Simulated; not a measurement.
# Tc of YbInCu4 (F-43m) from its phonons

Wanted: λ, ω_log and Tc of YbInCu4 (F-43m). The cell shown first is a relaxed one, from steps not shown here.

Calculated with an electronic-structure code; DFT PBEsol, scalar-relativistic, plane waves, PAW; PAW set soft_1.

## 1. The cell after earlier relaxation steps

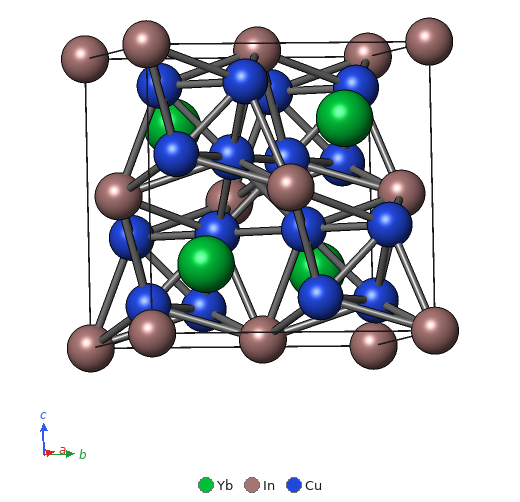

The cell as given, slightly off an axis (ytterbium green, indium brown, copper blue). This picture shows the conventional cell, with its axes. Some periodic images of atoms are drawn too.

## 2. Coupling and resistivity: q 2×2×2, k 6×6×6, scattering 8×8×8

The run that gives the couplings also evaluates McMillan's and Allen and Dynes's formulas and, where asked, the Eliashberg equations, over a range of μ*.

input.yaml reads:

```yaml
crystal:
  lattice:
    - [0.0, 3.5520722312, 3.5520722312]
    - [3.5520722312, 0.0, 3.5520722312]
    - [3.5520722312, 3.5520722312, 0.0]
  atoms:
    - { symbol: Yb, position: [0.25, 0.25, 0.25] }
    - { symbol: In, position: [0.0, 0.0, 0.0] }
    - { symbol: Cu, position: [0.6254877182, 0.6254877182, 0.6254877182] }
    - { symbol: Cu, position: [0.1235368455, 0.6254877182, 0.6254877182] }
    - { symbol: Cu, position: [0.6254877182, 0.6254877182, 0.1235368455] }
    - { symbol: Cu, position: [0.6254877182, 0.1235368455, 0.6254877182] }
kpoints:
  mp_grid: { grid: [6, 6, 6] }
hamiltonian:
  xc: pbesol
  pseudopotentials: { kind: paw, paw: { folder: soft_1 }, xc_functional: pbe }
scf:
  occupations: { method: methfessel_paxton, width: 0.2 }
output:
  eigenvalues: true
phonons:
  method: dfpt
  qmesh: [2, 2, 2]
  temperatures: { t_max: 1000, t_step: 50 }
  qpath:
    path:
      - [[0.0, 0.0, 0.0], [-0.5, -0.5, 0.0], [-0.375, -0.375, 0.25]]
      - [[-0.375, 0.0, 0.375], [0.0, 0.0, 0.0], [0.0, 0.0, 0.5], [-0.5, -0.25, 0.25], [-0.5, -0.5, 0.0]]
    npoints: 10
  electrical_resistivity:
    mesh: [8, 8, 8]
    temperatures: [20.0, 50.0, 80.0, 100.0, 150.0, 200.0, 273.0, 300.0, 400.0, 500.0, 600.0, 800.0]
  superconductivity: { mesh: [8, 8, 8] }
```

Launch:

```sh
$ dft run input.yaml --threads 8 --pin off --max-ram 20480MiB --backend cpu --events-out ev --progress --plain --runs-dir out
```

Numbers of over 12 decimals in the logs are rounded to 6 here.

Output:

```text
Engine: dft, aarch64-unknown-linux-gnu
Pseudopotentials: kind: paw
Pseudopotential: Yb, paw, valence charge 24, recommended cutoff 420 eV (normal), soft_1/Yb.paw
Pseudopotential: In, paw, valence charge 13, recommended cutoff 420 eV (normal), soft_1/In.paw
Pseudopotential: Cu, paw, valence charge 19, recommended cutoff 420 eV (normal), soft_1/Cu.paw
Functional definition: PBEsol
  exchange = pbesol_x
  correlation = pbesol_c
Crystal: 6 atoms, lattice volume = 89.635 Å³
Basis set: ecut = 420 eV, 1807 PW (Γ), exchange–correlation on 72×72×72 points (8 copies of the dense FFT grid, shifted against one another)
Bands: 68, of which v1, the nominal top of the filled ones, is band 57 counted from 1 (56 counted from 0)
Symmetry: 24 space group operations
k-points: 16 of 216 (time reversal used)
Non-local potential: Yb, projectors of the file, l = 0: 3, l = 1: 2, l = 2: 2, l = 3: 3
Non-local potential: In, projectors of the file, l = 0: 2, l = 1: 2, l = 2: 2, l = 3: 1
Non-local potential: Cu, projectors of the file, l = 0: 3, l = 1: 2, l = 2: 3, l = 3: 1
PAW form: soft (Blöchl's): semilocal exchange-correlation on the pseudo side does not see the compensation charge
PAW frozen core: Yb, regenerated for the run's functional, and the local potential with it (the file was generated under x = pbe(κ = 0.804, μ = 0.219515), c = pbe(β = 0.066725))
PAW frozen core: In, regenerated for the run's functional, and the local potential with it (the file was generated under x = pbe(κ = 0.804, μ = 0.219515), c = pbe(β = 0.066725))
PAW frozen core: Cu, regenerated for the run's functional, and the local potential with it (the file was generated under x = pbe(κ = 0.804, μ = 0.219515), c = pbe(β = 0.066725))
PAW one-centre angular grid: Yb, 590 points (default); XC on 64 Gauss nodes
PAW one-centre angular grid: In, 590 points (default); XC on 64 Gauss nodes
PAW one-centre angular grid: Cu, 590 points (default); XC on 64 Gauss nodes
Initial density: superposition of atomic densities (chi_scale 0.1, normalization cell, long waves kept (reshape's long-wave potential 0.00 eV rms))
Initial wavefunctions: pseudopotential atomic-orbital guess
Functional: x = pbesol(κ = 0.804, μ = 0.123457), c = pbesol(β = 0.046)
SCF iter   1: F=—  HF=-45567.361872 eV  |F-HF|=—  |Δ(HF+E_count)|=         —  Δρ=3.55e-1  dr2=8.07e1  ethr=3.10e-3  ⟨swp⟩=5.7  Hψ=4580  notcnv=0
preconditioner: auto → Kerker (q_TF=auto, 2.836 Å⁻¹)  [metal: Δε(μ)=0.072 eV  Ē_g=9.921 eV  σ=0.200 eV  W_gap=0.29  n_scr=26 (ndim 8)  ℏωp=34.9 eV  f_vac=0.000  D(μ)=5.66/eV (n_scr^D=58)]
SCF iter   2: F=—  HF=-45560.851729 eV  |F-HF|=—  |Δ(HF+E_count)|=    6.51e0  S|Δr|=    0.00e0  Δρ=1.46e-1  dr2=1.41e1  ethr=3.10e-3  ⟨swp⟩=3.1  Hψ=2338  notcnv=0  defer=77
SCF iter   3: F=—  HF=-45559.226943 eV  |F-HF|=—  |Δ(HF+E_count)|=    1.62e0  S|Δr|=    0.00e0  Δρ=4.72e-2  dr2=1.81e0  ethr=3.10e-3  ⟨swp⟩=3.0  Hψ=1663  notcnv=0  defer=70
SCF iter   4: F=—  HF=-45559.016378 eV  |F-HF|=—  |Δ(HF+E_count)|=   2.11e-1  S|Δr|=    0.00e0  Δρ=4.34e-2  dr2=1.33e0  ethr=1.60e-3  ⟨swp⟩=2.1  Hψ=1983  notcnv=0  defer=73
SCF iter   5: F=—  HF=-45558.838422 eV  |F-HF|=—  |Δ(HF+E_count)|=   1.78e-1  S|Δr|=    0.00e0  Δρ=1.89e-2  dr2=2.91e-1  ethr=1.17e-3  ⟨swp⟩=2.0  Hψ=1571  notcnv=0  defer=73
SCF iter   6: F=—  HF=-45558.815906 eV  |F-HF|=—  |Δ(HF+E_count)|=   2.25e-2  S|Δr|=    0.00e0  Δρ=1.85e-2  dr2=2.29e-1  ethr=2.57e-4  ⟨swp⟩=2.1  Hψ=1896  notcnv=0  defer=71
SCF iter   7: F=—  HF=-45558.811629 eV  |F-HF|=—  |Δ(HF+E_count)|=   4.28e-3  S|Δr|=    0.00e0  Δρ=1.06e-2  dr2=7.89e-2  ethr=2.03e-4  ⟨swp⟩=1.6  Hψ=1088  notcnv=0  defer=71
SCF iter   8: F=—  HF=-45558.811419 eV  |F-HF|=—  |Δ(HF+E_count)|=   2.10e-4  S|Δr|=    0.00e0  Δρ=8.46e-3  dr2=5.37e-2  ethr=6.98e-5  ⟨swp⟩=2.0  Hψ=1835  notcnv=0  defer=71
SCF iter   9: F=—  HF=-45558.807547 eV  |F-HF|=—  |Δ(HF+E_count)|=   3.87e-3  S|Δr|=    0.00e0  Δρ=2.71e-3  dr2=5.38e-3  ethr=4.76e-5  ⟨swp⟩=1.1  Hψ=1010  notcnv=0  defer=71
SCF iter  10: F=—  HF=-45558.807093 eV  |F-HF|=—  |Δ(HF+E_count)|=   4.54e-4  S|Δr|=    0.00e0  Δρ=3.19e-4  dr2=7.40e-5  ethr=4.76e-6  ⟨swp⟩=2.0  Hψ=1499  notcnv=0  defer=71
[...]
SCF 1 converged in 19 iterations: F = -45558.807067 eV  dr2 = 1.30e-12
  greatest PAW one-centre occupation: 1.000 electrons in one spin orbital (limit 2), on the Cu atom at site 5 (counted from 0), in its partial waves of l = 0
phonons: the bands overlap, so this run is a metal and interpolates without the dipole-dipole term. If the crystal is really an insulator or semiconductor, its LO-TO splitting is missing
NSCF: frozen V_eff on 16 k-points
NSCF: frozen V_eff on 68 k-points
DFPT response loops at q = (0, 0, 0) (fractional): preconditioner auto → Kerker (q_TF=auto, 2.836 Å⁻¹) (partly filled bands, converged f_vac=0.000); β = 1.00, the filter's whole step (`scf.mixing.beta` (0.50) is not read by the response loops under this deck's `scf.mixing.preconditioner`; to damp them name `kerker` or `kerker_dos`, under which they read `scf.mixing.beta`, and type it under 1.00, their step now; both keys bind the ground state too); Broyden in place of MSR1
NSCF: frozen V_eff on 224 k-points
DFPT response loops at q = (0, 0, -0.5) (fractional): mixed as the last ones told, above
NSCF: frozen V_eff on 224 k-points
DFPT response loops at q = (0, -0.5, -0.5) (fractional): mixed as the last ones told, above
[...]
SCF iter  10: F=—  HF=-45558.807093 eV  |F-HF|=—  |Δ(HF+E_count)|=   4.54e-4  S|Δr|=    0.00e0  Δρ=3.19e-4  dr2=7.40e-5  ethr=4.76e-6  ⟨swp⟩=2.0  Hψ=1499  notcnv=0  defer=71
SCF iter  11: F=—  HF=-45558.807092 eV  |F-HF|=—  |Δ(HF+E_count)|=   5.60e-7  S|Δr|=    0.00e0  Δρ=1.62e-4  dr2=2.73e-5  ethr=6.55e-8  ⟨swp⟩=2.7  Hψ=1927  notcnv=0  defer=71
SCF iter  12: F=—  HF=-45558.807087 eV  |F-HF|=—  |Δ(HF+E_count)|=   5.35e-6  S|Δr|=    0.00e0  Δρ=5.86e-5  dr2=4.66e-6  ethr=2.41e-8  ⟨swp⟩=2.2  Hψ=1901  notcnv=0  defer=71
SCF iter  13: F=—  HF=-45558.807068 eV  |F-HF|=—  |Δ(HF+E_count)|=   1.93e-5  S|Δr|=    0.00e0  Δρ=3.97e-5  dr2=1.35e-6  ethr=4.13e-9  ⟨swp⟩=2.4  Hψ=2185  notcnv=0  defer=71
SCF iter  14: F=—  HF=-45558.807067 eV  |F-HF|=—  |Δ(HF+E_count)|=   4.22e-7  S|Δr|=    0.00e0  Δρ=1.52e-5  dr2=1.14e-7  ethr=1.19e-9  ⟨swp⟩=2.0  Hψ=1767  notcnv=0  defer=71
SCF iter  15: F=—  HF=-45558.807067 eV  |F-HF|=—  |Δ(HF+E_count)|=   2.10e-8  S|Δr|=    0.00e0  Δρ=7.70e-6  dr2=3.61e-8  ethr=1.01e-10  ⟨swp⟩=2.0  Hψ=1765  notcnv=0  defer=71
SCF iter  16: F=—  HF=-45558.807067 eV  |F-HF|=—  |Δ(HF+E_count)|=   3.96e-9  S|Δr|=    0.00e0  Δρ=2.01e-6  dr2=2.48e-9  ethr=3.19e-11  ⟨swp⟩=2.3  Hψ=1530  notcnv=0  defer=71
[...]
400.00      2.4925e1              no      2.4925e1      2.4925e1      2.4925e1        2.9332e1          2.4422e1
    500.00      3.1336e1              no      3.1336e1      3.1336e1      3.1336e1        3.7170e1          3.0704e1
    600.00      3.8089e1              no      3.8089e1      3.8089e1      3.8089e1        4.5370e1          3.7330e1
    800.00      5.1997e1              no      5.1997e1      5.1997e1      5.1997e1        6.2524e1          5.1046e1
  mean free path at 20 K (of a tensor a third of its trace): 2498 nm by what each carries, 1888 by the Fermi surface alone
  Hall coefficient in a weak field at 20 K (a third of the trace): -3.137e-10 m³/C (how far it moves between the two finest meshes is not known); by each state's relaxation time: -3.040e-10 m³/C; by a constant relaxation time: -2.832e-10 m³/C
  mean free path at 50 K (of a tensor a third of its trace): 125 nm by what each carries, 102 by the Fermi surface alone
  Hall coefficient in a weak field at 50 K (a third of the trace): -4.027e-10 m³/C (how far it moves between the two finest meshes is not known); by each state's relaxation time: -3.992e-10 m³/C; by a constant relaxation time: -2.839e-10 m³/C
  mean free path at 80 K (of a tensor a third of its trace): 44.7 nm by what each carries, 39.0 by the Fermi surface alone
  Hall coefficient in a weak field at 80 K (a third of the trace): -3.917e-10 m³/C (how far it moves between the two finest meshes is not known); by each state's relaxation time: -3.884e-10 m³/C; by a constant relaxation time: -2.834e-10 m³/C
  mean free path at 100 K (of a tensor a third of its trace): 30.6 nm by what each carries, 27.5 by the Fermi surface alone
  Hall coefficient in a weak field at 100 K (a third of the trace): -3.757e-10 m³/C (how far it moves between the two finest meshes is not known); by each state's relaxation time: -3.724e-10 m³/C; by a constant relaxation time: -2.828e-10 m³/C
  mean free path at 150 K (of a tensor a third of its trace): 18.1 nm by what each carries, 16.6 by the Fermi surface alone
  Hall coefficient in a weak field at 150 K (a third of the trace): -3.472e-10 m³/C (how far it moves between the two finest meshes is not known); by each state's relaxation time: -3.438e-10 m³/C; by a constant relaxation time: -2.814e-10 m³/C
  mean free path at 200 K (of a tensor a third of its trace): 13.5 nm by what each carries, 12.3 by the Fermi surface alone
  Hall coefficient in a weak field at 200 K (a third of the trace): -3.402e-10 m³/C (how far it moves between the two finest meshes is not known); by each state's relaxation time: -3.370e-10 m³/C; by a constant relaxation time: -2.804e-10 m³/C
  mean free path at 273 K (of a tensor a third of its trace): 10.3 nm by what each carries, 9.08 by the Fermi surface alone
  Hall coefficient in a weak field at 273 K (a third of the trace): -3.469e-10 m³/C (how far it moves between the two finest meshes is not known); by each state's relaxation time: -3.440e-10 m³/C; by a constant relaxation time: -2.804e-10 m³/C
  mean free path at 300 K (of a tensor a third of its trace): 9.56 nm by what each carries, 8.29 by the Fermi surface alone
  Hall coefficient in a weak field at 300 K (a third of the trace): -3.521e-10 m³/C (how far it moves between the two finest meshes is not known); by each state's relaxation time: -3.494e-10 m³/C; by a constant relaxation time: -2.807e-10 m³/C
  mean free path at 400 K (of a tensor a third of its trace): 7.55 nm by what each carries, 6.27 by the Fermi surface alone
  Hall coefficient in a weak field at 400 K (a third of the trace): -3.707e-10 m³/C (how far it moves between the two finest meshes is not known); by each state's relaxation time: -3.684e-10 m³/C; by a constant relaxation time: -2.832e-10 m³/C
  mean free path at 500 K (of a tensor a third of its trace): 6.24 nm by what each carries, 4.99 by the Fermi surface alone
  Hall coefficient in a weak field at 500 K (a third of the trace): -3.853e-10 m³/C (how far it moves between the two finest meshes is not known); by each state's relaxation time: -3.833e-10 m³/C; by a constant relaxation time: -2.861e-10 m³/C
  mean free path at 600 K (of a tensor a third of its trace): 5.36 nm by what each carries, 4.10 by the Fermi surface alone
  Hall coefficient in a weak field at 600 K (a third of the trace): -3.957e-10 m³/C (how far it moves between the two finest meshes is not known); by each state's relaxation time: -3.936e-10 m³/C; by a constant relaxation time: -2.893e-10 m³/C
  mean free path at 800 K (of a tensor a third of its trace): 4.52 nm by what each carries, 3.01 by the Fermi surface alone
  Hall coefficient in a weak field at 800 K (a third of the trace): -4.408e-10 m³/C (how far it moves between the two finest meshes is not known); by each state's relaxation time: -4.375e-10 m³/C; by a constant relaxation time: -3.056e-10 m³/C
  the resistivity times a path that all electrons share, by the Fermi surface of the deck's mesh alone (a third of the trace): 1.563e-15 Ω·m²
  not converged in the mesh (λ; λ_tr; the resistivity at 20 K by 17.42 %; the resistivity at 50 K by 10.16 %; the resistivity at 80 K by 23.02 %; the resistivity at 100 K by 30.53 %; the resistivity at 150 K by 44.60 %; the resistivity at 200 K by 53.68 %; the resistivity at 273 K by 62.01 %; the resistivity at 300 K by 64.84 %; the resistivity at 400 K by 74.27 %; the resistivity at 500 K by 80.91 %; the resistivity [...]
  vibrations of 8 cells: unjudged by the run; compare a larger repeat
  the changes of the potential over all sites missed a rigid shift's by 0.00 % (the site terms' by 0.02 %)
--- Superconductivity: potentials and phonons of a 2×2×2 supercell ---
           mesh         λ    ħω_log (meV)  μ* declared at (meV)
          8×8×8    0.2749          12.834               15.346
          4×4×4    0.0278          13.539               15.690
  λ by the species' shares of the modes' patterns: Yb 0.0608, In 0.0554, Cu 0.1587
  with the Fermi level up to 33.7 meV (the hardest mode) off, states and modes as they are: density of states 1.7745 to 6.4553 /eV of one spin and cell, λ 0.1055 to 0.2749
  transition temperature on the deck's mesh (K), isotropic and anisotropic, restricted to the Fermi surface (FSR) and over the full bandwidth (FBW), and the last with the density of states resolved in a narrower window:
        μ*   McMillan   Allen–Dynes      iso. FSR      iso. FBW    aniso. FSR    aniso. FBW  narrow window
      0.08      0.083         0.083    none_found    none_found         0.246         0.216          0.213
      0.10      0.028         0.028    none_found    none_found         0.132         0.119          0.119
      0.12      0.006         0.007    none_found    none_found    none_found    none_found     none_found
      0.13      0.003         0.003    none_found    none_found    none_found    none_found     none_found
      0.14      0.001         0.001    none_found    none_found    none_found    none_found     none_found
      0.16      0.000         0.000    none_found    none_found    none_found    none_found     none_found
      0.20      0.000         0.000    none_found    none_found    none_found    none_found     none_found
  none_found: no transition down to 0.1 K
  isotope coefficients −∂ln Tc/∂ln M under μ* = 0.13, the force constants as they are, of the isotropic transitions restricted to the Fermi surface and over the full bandwidth: Yb - and -, In - and -, Cu - and -
  gaps at the Fermi level over the full bandwidth under μ* = 0.1, 0.030 K: -0.002 to 0.064 meV
  not converged in the mesh (λ): between neighbouring meshes, the two finest first, λ moves by 89.88 % and the anisotropic transition temperature over the full bandwidth at μ* = 0.13 by nothing (neither mesh has one); converged means that the two finest part by at most 2.00 % and 5.00 %
  vibrations of 8 cells: unjudged by the run; compare a larger repeat
  the changes of the potential over all sites missed a rigid shift's by 0.00 % (the site terms' by 0.02 %)
[key lines of the parts left out:]
SCF converged after 19 iterations
Free energy (F): -45558.807067 eV
Fermi energy:    15.972212 eV
```

Elapsed: 6.8 min, on 8 threads of Arm Neoverse V1, shared host; peak memory 6.8 GiB; 50 min of CPU time.

The column dr2 measures how far the density is from self-consistency, as an energy; F and HF (Harris–Foulkes) agree once it is small.

This step gave:

* volume per atom: 14.94 Å³/atom
* metallic on mesh: yes
* gap on the k-mesh: 0 eV
* zero point energy: 0.1532 eV/cell
* share of imaginary modes in the plain interpolation between solved wavevectors: 0
* highest frequency, solved or plainly interpolated: 271.8 cm⁻¹
* Debye temperature (second moment): 270 K
* resistivity at 300 K: 18.86 μΩ cm
* coupling constant λ: 0.2749
* density of states at the Fermi level: 5.366 states/eV a spin and cell
* log mean phonon energy ħω_log: 12.83 meV
* transport coupling constant λ_tr: 0.4652, 0.4652, 0.4652 (xx, yy, zz)
* Drude plasma energy: 3.291, 3.291, 3.291 eV (xx, yy, zz)
* resistivity times mean free path: 15.63, 15.63, 15.63 × 10⁻¹⁶ Ω m² (xx, yy, zz)
* second-moment phonon energy ħω₂: 15.35 meV

An empty cell: under 1 mK by a formula, or no transition down to the floor of the Eliashberg search. Transition temperatures:

| μ* | McMillan Tc (K) | Allen–Dynes Tc (K) | anisotropic Fermi-surface Tc (K) | anisotropic full bandwidth Tc (K) | anisotropic narrow window Tc (K) |
| --- | --- | --- | --- | --- | --- |
| 0.08 | 0.0826 | 0.0834 | 0.246 | 0.216 | 0.213 |
| 0.1 | 0.0279 | 0.0282 | 0.132 | 0.119 | 0.119 |
| 0.12 | 0.00647 | 0.00652 | - | - | - |
| 0.13 | 0.00253 | 0.00254 | - | - | - |
| 0.14 | - | - | - | - | - |
| 0.16 | - | - | - | - | - |
| 0.2 | - | - | - | - | - |

[end of part 1 of 2]

[Logs are printed without paths, hosts, clocks, repeated set-up lines and the standing remarks that a program may print on its own settings, such as how far it seeks lower states.]

[Hosts, paths, dates, database ids (printed as entryN), source tags and the programs' standing remarks are cut or masked in the printed files.]
